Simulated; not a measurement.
## CaZnF4 (I4_1/a):H_i (+1), local modes and isotope shifts

Which modes are local to H_i in CaZnF4 (I4_1/a), and how do they shift with mass?

Method: plane-wave PAW DFT, PBEsol; finite-displacement force constants among the atoms nearest to a defect, the others at rest.

## Step 1: The structure

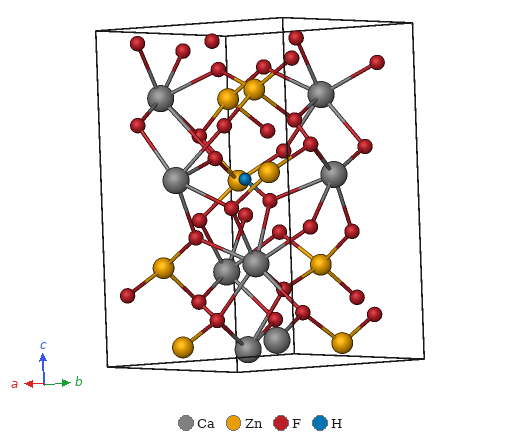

Start, viewed slightly off an axis; calcium grey, zinc orange, fluorine red, hydrogen blue. Bonds to atoms that aren't drawn are left out. Some periodic images of atoms are drawn too.

The cell holds 49 atoms: 8 Ca, 8 Zn, 32 F and 1 H. Cell: a = 7.427 Å, b = 7.427 Å, c = 10.989 Å, α = 90.0°, β = 90.0°, γ = 90.0°. It derives from CaZnF4 (space group I4_1/a). Nearest the centre at fractional (0.520, 0.610, 0.455): F24 at 0.89 Å, H49 at 1.12 Å, Zn16 at 1.52 Å, F35 at 1.96 Å, F42 at 2.44 Å, F46 at 2.45 Å, F25 at 2.72 Å, F39 at 2.79 Å. The cell carries charge +1.

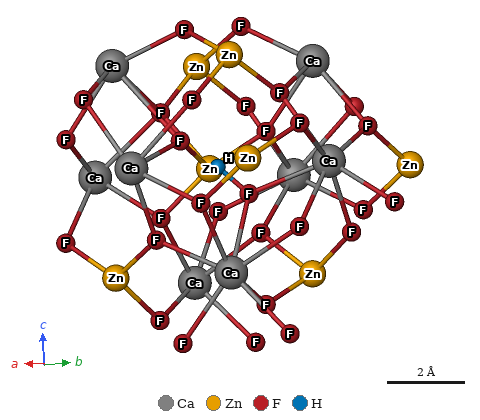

The atoms within 5 Å of the centre.

The cell's shortest repeat is 7.4 Å.

## Step 2: Vibrational modes, charge +1

Displacing only the atoms next to the defect is far cheaper than the whole cell and serves for modes that stay there; each atom costs up to six self-consistent solves.

The 6 atoms nearest to the defect's light atom are displaced in turn, the others stay at rest.

Input file phon.qp1/input.yaml:

```yaml
crystal:
  lattice:
    - [5.25148968, 5.25148968, 0.0]
    - [-5.25148968, 5.25148968, 0.0]
    - [0.0, 0.0, 10.98949675]
  atoms:
    - { symbol: Ca, position: [0.25018017403, 0.23090925373, 0.24545447962] }
    - { symbol: Ca, position: [0.24285730601, 0.76246941906, 0.75220653961] }
    - { symbol: Ca, position: [0.7440784808, 0.25270103447, 0.75260325702] }
    - { symbol: Ca, position: [0.75990817868, 0.74100679087, 0.24168240873] }
    - { symbol: Ca, position: [-0.00451103903, 0.00221378722, -0.00010475683] }
    - { symbol: Ca, position: [-0.00179358024, 0.49511866245, 0.49526313793] }
    - { symbol: Ca, position: [0.49747928719, -0.00735115096, 0.50132334628] }
    - { symbol: Ca, position: [0.49644469308, 0.50134152845, -0.00017126012] }
    - { symbol: Zn, position: [0.23545386623, 0.2601800984, 0.75877842082] }
    - { symbol: Zn, position: [0.24689476513, 0.73243528887, 0.24717912306] }
    - { symbol: Zn, position: [0.74401648927, 0.23628194792, 0.24874671529] }
    - { symbol: Zn, position: [0.7494605971, 0.75779982274, 0.75930376425] }
    - { symbol: Zn, position: [-0.00770808791, -0.01089224895, 0.50040167948] }
    - { symbol: Zn, position: [0.0057176873, 0.506236917, -0.00178777343] }
    - { symbol: Zn, position: [0.50115016052, 0.00813629055, -0.00070498068] }
    - { symbol: Zn, position: [0.43565461932, 0.43921595094, 0.50571980537] }
    - { symbol: F, position: [0.44935836871, 0.24801110398, 0.64587059063] }
    - { symbol: F, position: [0.47686045571, 0.6890188371, 0.17220018191] }
    - { symbol: F, position: [0.97006882763, 0.19541154369, 0.16461691151] }
    - { symbol: F, position: [0.95225466295, 0.73155183262, 0.64956816963] }
    - { symbol: F, position: [0.06383033735, 0.21288452665, 0.41847290334] }
    - { symbol: F, position: [0.01402965153, 0.72425547055, 0.90032768828] }
    - { symbol: F, position: [0.51583428316, 0.22240940209, 0.89866710697] }
    - { symbol: F, position: [0.5831737817, 0.70595607771, 0.43338521064] }
    - { symbol: F, position: [0.48290040171, 0.25695327001, 0.39391000087] }
    - { symbol: F, position: [0.44970878122, 0.78309371866, 0.91663584151] }
    - { symbol: F, position: [0.95419490862, 0.28436347139, 0.911493802] }
    - { symbol: F, position: [0.97677659939, 0.77160268721, 0.40214766004] }
    - { symbol: F, position: [0.01821478983, 0.31491252264, 0.66535388611] }
    - { symbol: F, position: [0.03536512384, 0.77324241896, 0.15189763507] }
    - { symbol: F, position: [0.53147196595, 0.27143588665, 0.14984567031] }
    - { symbol: F, position: [0.52809184228, 0.81383004949, 0.67009766483] }
    - { symbol: F, position: [0.21715299109, 0.45886395458, 0.09567835932] }
    - { symbol: F, position: [0.21750414354, 0.97000158427, 0.59000581104] }
    - { symbol: F, position: [0.69441640787, 0.49778866892, 0.56530001278] }
    - { symbol: F, position: [0.71789892993, 0.95352603733, 0.08854272128] }
    - { symbol: F, position: [0.27213082059, 0.48178314018, 0.84480180262] }
    - { symbol: F, position: [0.3085519776, 0.94789928758, 0.33691691409] }
    - { symbol: F, position: [0.80900237475, 0.46008052378, 0.32914160566] }
    - { symbol: F, position: [0.77745251925, 0.98280906568, 0.84353159435] }
    - { symbol: F, position: [0.19678874683, 0.0359831288, 0.83749761083] }
    - { symbol: F, position: [0.24367581954, 0.51561990944, 0.35290978821] }
    - { symbol: F, position: [0.72337353547, 0.01380093936, 0.3408182186] }
    - { symbol: F, position: [0.69043443887, 0.52910128633, 0.82879925696] }
    - { symbol: F, position: [0.2762443981, 0.03041384025, 0.08709951215] }
    - { symbol: F, position: [0.26318785418, 0.56661127842, 0.59177723218] }
    - { symbol: F, position: [0.77419695526, 0.06553363912, 0.58417405433] }
    - { symbol: F, position: [0.77803978605, 0.5368015529, 0.08075509529] }
    - { symbol: H, position: [0.65494573087, 0.62619582207, 0.49933113036] }
  host:
    repeats: [1, 1, 1]
    atoms:
      - { symbol: Ca, position: [0.25, 0.25, 0.25] }
      - { symbol: Ca, position: [0.25, 0.75, 0.75] }
      # ... 46 more atoms of the perfect host
total_charge: 1
basis:
  ecutwfc: 420
  xc_grid: 2
hamiltonian:
  xc: pbesol
kpoints:
  mp_grid: { grid: [1, 1, 1] }
scf:
  occupations: { method: fermi_dirac, width: 0.01 }
  max_iter: 100
output: {}
checkpoint:
  read: "../qp1.relax_smeared.run"
  write: "../phon.qp1.run"
  compress: false
  write_wavefunctions: false
  write_every: 100000
phonons:
  supercell: [1, 1, 1]
  displaced_sites: [15, 23, 31, 34, 38, 48]
```

Run with:

```console
$ dft run input.yaml --threads 4 --pin off --max-ram 7536MiB --backend cpu --events-out ev --progress --plain --runs-dir out
```

Numbers of over 12 decimals in the logs are rounded to 6 here.

What it wrote:

```text
[... repeated set-up lines and file paths are left out, and long positions are rounded to six places ...]
Engine: dft, x86_64-unknown-linux-gnu
Pseudopotentials: kind: paw
Pseudopotential: Ca, paw, valence charge 10, recommended cutoff 420 eV (normal), Ca.paw
Pseudopotential: Zn, paw, valence charge 12, recommended cutoff 420 eV (normal), Zn.paw
Pseudopotential: F, paw, valence charge 7, recommended cutoff 420 eV (normal), F.paw
Pseudopotential: H, paw, valence charge 1, recommended cutoff 420 eV (normal), H.paw
Functional definition: PBEsol
  exchange = pbesol_x
  correlation = pbesol_c
Crystal: 49 atoms, lattice volume = 606.140 Å³
Basis set: ecut = 420 eV, 11893 PW (Γ), exchange–correlation on 100×100×150 points (8 copies of the dense FFT grid, shifted against one another)
Bands: 249, of which v1, the nominal top of the filled ones, is band 200 counted from 1 (199 counted from 0)
Symmetry: 1 space group operations
k-points: 1
Non-local potential: Ca, projectors of the file, l = 0: 3, l = 1: 2, l = 2: 2
Non-local potential: Zn, projectors of the file, l = 0: 2, l = 1: 2, l = 2: 3, l = 3: 1
Non-local potential: F, projectors of the file, l = 0: 2, l = 1: 2, l = 2: 1
Non-local potential: H, projectors of the file, l = 0: 2, l = 1: 1
PAW form: soft (Blöchl's): semilocal exchange-correlation on the pseudo side does not see the compensation charge
PAW frozen core: Ca, regenerated for the run's functional, and the local potential with it (the file was generated under x = pbe(κ = 0.804, μ = 0.219515), c = pbe(β = 0.066725))
PAW frozen core: Zn, regenerated for the run's functional, and the local potential with it (the file was generated under x = pbe(κ = 0.804, μ = 0.219515), c = pbe(β = 0.066725))
PAW frozen core: F, regenerated for the run's functional, and the local potential with it (the file was generated under x = pbe(κ = 0.804, μ = 0.219515), c = pbe(β = 0.066725))
PAW one-centre angular grid: Ca, 110 points (default); XC on 64 Gauss nodes
PAW one-centre angular grid: Zn, 590 points (default); XC on 64 Gauss nodes
PAW one-centre angular grid: F, 110 points (default); XC on 64 Gauss nodes
PAW one-centre angular grid: H, 110 points (default); XC on 64 Gauss nodes
Initial density: read from a saved state, or passed on in memory by an earlier SCF of this step, an earlier step, the calling program or the single point that the run made first
Stability of the state it starts from, as read at its close in the unpolarized treatment: not read negative (Ritz values of 1 − χ₀K, real part plus size of imaginary part, from 1.0 to 1.5, by its mixing steps under no symmetry)
Initial wavefunctions: those read from a saved state, or passed on in memory by an earlier step or the calling program
Functional: x = pbesol(κ = 0.804, μ = 0.123457), c = pbesol(β = 0.046)
iter 1 solved again at ethr=1.43e-11 eV; its pass at ethr=3.10e-3 eV (dr2=5.73e-8 eV) is discarded
SCF iter   1: F=—  HF=-66292.598922 eV  |F-HF|=—  |Δ(HF+E_count)|=         —  Δρ=3.29e-6  dr2=5.73e-8  ethr=1.43e-11  ⟨swp⟩=1.0  Hψ=694  notcnv=0
preconditioner: auto → Resta (q_TF=auto, 2.546 Å⁻¹)  ε∞=4.3  [insulator: Δε(μ)=5.019 eV  Ē_g=16.288 eV  σ=0.010 eV  W_gap=1.00  n_scr=156 (ndim 8)  ℏωp=29.6 eV  f_vac=0.094  D(μ)=0.00/eV (n_scr^D=0)  ε∞_Penn≈4.3]
SCF iter   2: F=—  HF=-66292.598922 eV  |F-HF|=—  |Δ(HF+E_count)|=   1.25e-8  Δρ=1.42e-6  dr2=1.81e-8  ethr=1.43e-11  ⟨swp⟩=2.0  Hψ=385  notcnv=0
SCF iter   3: F=—  HF=-66292.598922 eV  |F-HF|=—  |Δ(HF+E_count)|=  2.62e-10  Δρ=8.83e-7  dr2=9.29e-9  ethr=4.53e-12  ⟨swp⟩=2.0  Hψ=378  notcnv=0
SCF iter   4: F=—  HF=-66292.598922 eV  |F-HF|=—  |Δ(HF+E_count)|=   2.50e-9  Δρ=5.53e-7  dr2=2.04e-9  ethr=2.32e-12  ⟨swp⟩=3.0  Hψ=530  notcnv=0
SCF iter   5: F=—  HF=-66292.598922 eV  |F-HF|=—  |Δ(HF+E_count)|=  1.02e-10  Δρ=1.06e-7  dr2=9.57e-11  ethr=1.00e-12  ⟨swp⟩=2.0  Hψ=376  notcnv=0
[...]
SCF 8 converged in 10 iterations: F = -66292.598900 eV  dr2 = 2.64e-12
[...]
SCF 9 converged in 7 iterations: F = -66292.598900 eV  dr2 = 2.09e-12
[...]
SCF 10 converged in 9 iterations: F = -66292.598907 eV  dr2 = 5.35e-12
[...]
SCF 11 converged in 7 iterations: F = -66292.598905 eV  dr2 = 2.65e-12
[...]
SCF 12 converged in 9 iterations: F = -66292.598904 eV  dr2 = 5.80e-12
[...]
SCF 13 converged in 7 iterations: F = -66292.598899 eV  dr2 = 4.03e-12
[...]
SCF 14 converged in 10 iterations: F = -66292.598864 eV  dr2 = 2.80e-12
[...]
SCF 33 converged in 7 iterations: F = -66292.598903 eV  dr2 = 2.99e-12
[...]
SCF 34 converged in 10 iterations: F = -66292.598895 eV  dr2 = 3.14e-12
[...]
SCF 35 converged in 7 iterations: F = -66292.598903 eV  dr2 = 2.17e-12
[...]
SCF 36 converged in 9 iterations: F = -66292.598901 eV  dr2 = 4.62e-12
[...]
SCF 37 converged in 7 iterations: F = -66292.598905 eV  dr2 = 3.02e-12
SCF converged after 6 iterations
Free energy (F): -66292.598922 eV
Harris-Foulkes:  -66292.598922 eV  (|F-HF|=1.46e-11)
Internal energy: -66292.598922 eV  (E = F + TS)
E sigma→0 (E₀):  -66292.598922 eV
Fermi energy:    5.803850 eV
--- Per-component energies (eV) ---
  E_band       = -1956.129538
  E_kinetic    = 9877.888797
  E_local      = -37563.999051  (includes V_loc(G=0)·N_el)
  E_nonlocal   = 7874.420030
  E_hartree    = 14389.095906
  E_xc         = -4679.598242
  E_vxc        = -5018.041562  (∫ρ·V_xc dr)
  E_paw        = -27284.466289  (= ΣΔE_a)
  E_vpaw       = -5904.650915  (= ΣTr[D̂ρ^β])
  E_aug_tail   = 0.061375  (compensation charges beyond the density's cutoff)
  E_ewald      = -28914.688807
  E_core_change = 8.687358  (= ΣΔE_core)
  E_smearing   = -0.000000  (= −TS)
  E_closure    = 0.000000  (closes the sum)
  E_deformation_potential = 13.648480  (in the stress; not in F)
  Σ components = -66292.598922   (vs F -66292.598922, Δ=0.00e0)
--- Forces (eV/Å), atoms counted from 1 ---
  atom   1  Ca     0.00088357     0.00065032    -0.00073054
  atom   2  Ca    -0.00061895     0.00197945    -0.00053661
  [... 4 atoms left out ...]
  atom   7  Ca     0.00022269    -0.00002860    -0.00162488
  [... 8 atoms left out ...]
  atom  16  Zn     0.00114512     0.00592019    -0.00237575
  [... 7 atoms left out ...]
  atom  24  F     -0.00299164    -0.00237903    -0.00120663
  atom  25  F      0.00099297    -0.00129145    -0.00342759
  [... 6 atoms left out ...]
  atom  32  F      0.00000026     0.00036565     0.00103607
  [... 2 atoms left out ...]
  atom  35  F      0.00179191     0.00460118     0.00110940
  [... 3 atoms left out ...]
  atom  39  F      0.00119041    -0.00144613    -0.00070384
  [... 2 atoms left out ...]
  atom  42  F     -0.00176517    -0.00000114     0.00105647
  [... 3 atoms left out ...]
  atom  46  F     -0.00541391    -0.00223242     0.00135812
  [... 2 atoms left out ...]
  atom  49  H      0.00300469    -0.00589911     0.00191025
  max |Σ_I F_I| component: 3.37e-6 eV/Å
--- Band table (eV) ---
  k-point 0: bands = ["-32.8798", "-32.8621", "-32.8407", "-32.6966", [... 241 left out ...] "13.7051", "13.7076", "13.7569", "13.7805"]
--- Phonons: 36 displaced members + reference (amplitude 0.0025 Å, Σ member SCF iterations 302) ---
  symmetry images taken by strict's conditions (phonons.symmetry_images: auto; settled by no image being taken that strict refuses)
  force constants formed among 6 of 49 sites (Zn 15, F 23, F 31, F 34, F 38, H 48); the other 43 at rest. The modes move the named sites alone.
  the frequencies, the zero-point energy and the sums are of the block with the acoustic sum rule laid on its rows. Row sums over every site: 2.0e-4 eV/Å² at the most
  transpose residual: 1.6e-4 eV/Å²
  largest component of a force at the reference: 5.9e-3 eV/Å on a named site, 5.8e-3 eV/Å on a site at rest
  frequencies among the named sites at Γ of the cell (cm⁻¹): 120.58 129.16 144.01 146.89 165.90 180.71 201.57 232.30 273.24 281.15 295.84 318.83 390.03 395.45 566.01 1014.29 1317.58 1862.02
  unstable modes among the named sites: 0
  frequencies as built, with no sum rule (cm⁻¹): 120.57 129.16 144.01 146.89 165.90 180.71 201.56 232.30 273.24 281.15 295.84 318.82 390.02 395.45 566.01 1014.29 1317.57 1862.02
  zero-point energy: 0.498141 eV/cell   skipped modes (ω ≤ 0): 0
  not written: the harmonic force-constant file, the file of eigenvectors (these modes' are written with the force constants), the density of states and the dispersion, which are of every site
```

It took 57 s on 4 threads of Intel Xeon 6975P-C (Granite Rapids), shared host; peak memory 0.88 GiB; 3.5 min of CPU time.

Frequencies (cm⁻¹): 121, 129, 144, 147, 166, 181, 202, 232, 273, 281, 296, 319, 390, 395, 566, 1014, 1318, 1862.

The highest modes, neighbours within 0.3 cm⁻¹ together, with the atoms that hold the largest share of the mass-weighted motion:

```csv
mode (cm⁻¹),modes,mostly on,share
1862,1,H49,0.94
1318,1,H49,0.98
1014,1,H49,0.96
566,1,2 F atoms,0.96
395,1,F39,0.98
390,1,F32,0.99
319,1,Zn16,0.96
296,1,F35,0.74
281,1,4 F atoms,0.98
273,1,3 F atoms,0.98
232,1,4 F atoms,0.98
202,1,3 F atoms,0.92
```

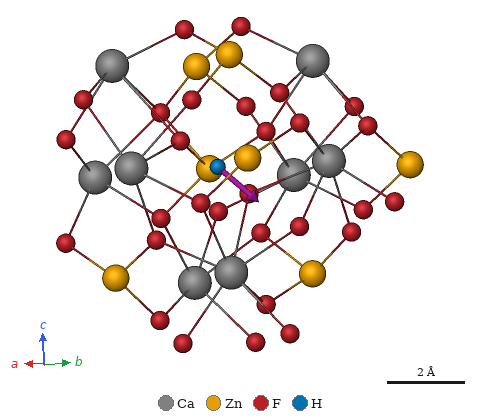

Displacements in the mode at 1862 cm⁻¹; arrows are exaggerated.

The same force constants with one atom's mass changed (harmonic; one of equivalent atoms and modes; a selection: the three modes with most weight on each atom were tried, and rows pass where the shift fits the atom's share). 0.113 u is the muon, whose zero-point motion makes the harmonic value poor.

```csv
atom,mass (u),new mass (u),mode (cm⁻¹),with the new mass (cm⁻¹),old over new
H49,1.008,0.113,1862,5416,0.344
H49,1.008,0.113,1318,3902,0.338
H49,1.008,0.113,1014,2966,0.342
H49,1.008,2.014,1862,1356,1.373
H49,1.008,2.014,1318,939,1.403
H49,1.008,2.014,1014,734,1.381
H49,1.008,3.016,1862,1142,1.631
H49,1.008,3.016,1318,774,1.703
H49,1.008,3.016,1014,615,1.649
```

## Step 3: Outcome

- atoms displaced: 6
- highest modes: 1862, 1318, 1014, 566 cm⁻¹
- highest mode lies on: H49, share 0.94

The highest mode among the displaced atoms lies at 1862 cm⁻¹, with a share of 0.94 on H49. More than 3 % above the host's highest zone-centre mode (510 cm⁻¹, from a linear-response run of the host's unit cell, which may be at another functional or a lower cutoff, so it is good to some per cent) lie 1862 cm⁻¹ (H49), 1318 cm⁻¹ (H49), 1014 cm⁻¹ (H49), 566 cm⁻¹ (2 F atoms). A mode above the host's spectrum can't spread into the crystal, and holding atoms can only lower the highest mode, so that one is local unless the host has higher modes off the zone centre. In the relaxed cell the nearest neighbours of H49 are F24 at 1.08 Å, F35 at 1.23 Å and Zn16 at 2.14 Å. Deuterium moves the 1862 cm⁻¹ mode to 1356 cm⁻¹, a ratio of 1.373 against √2 = 1.414 for a hydrogen on a fixed wall. These values are harmonic: anharmonicity lowers a free stretch of hydrogen by some per cent, and for hydrogen in a short hydrogen bond or a bridge it is much larger. Limits: harmonic modes at zero temperature, the far atoms held, one cell of 49 atoms sampled at the zone centre, and PBEsol's own bond lengths, which move frequencies by a few per cent.

[Logs are printed without paths, hosts, clocks, repeated set-up lines and the standing remarks that a program may print on its own settings, such as how far it seeks lower states.]

[Hosts, paths, dates, database ids (printed as entryN), source tags and the programs' standing remarks are cut or masked in the printed files.]

[For some hosts the program warned that the k-mesh of the response run may be too coarse for force constants and the static dielectric constant; such warnings are not shown here.]
